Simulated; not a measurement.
# Counting the atoms in a cell of WC

WC, tetragonal, space group P4/nmm (No. 129), with a = 3.043 Å and c = 4.435 Å. Cell and atoms were relaxed with PBEsol.

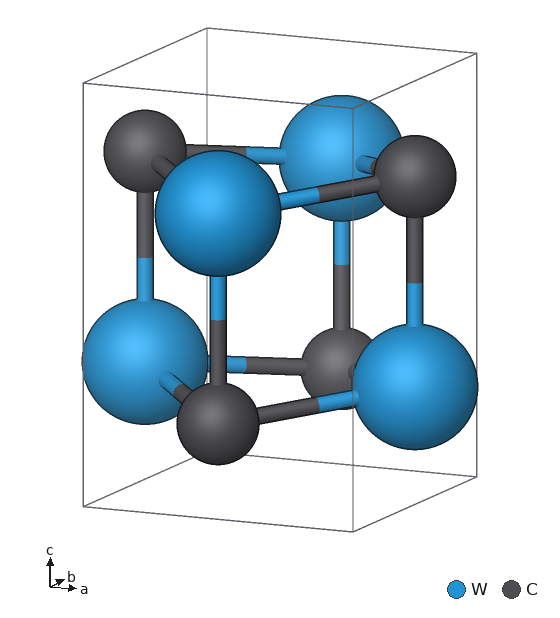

The picture shows more atoms than one cell owns: a corner is shared by eight cells, an edge by four and a face by two. That gives:

```
element      place  drawn  share of each  atoms
      W  on a face      4            1/2      2
      C  on a face      4            1/2      2
```

So the cell holds 2 W and 2 C, which is two formula units of WC.

Its volume is 41.07 Å³ and the atoms in it weigh 391.70 u, so the density is 391.70 × 1.6605 / 41.07 = 15.84 g/cm³.

The run says nothing on whether this crystal structure is the stable one.

The run (cell relaxation, PBEsol, WC, 8 atoms, k-mesh 10×10×10, cutoff 420 eV) took 3 min on 4 threads of Arm Neoverse V1, shared host.
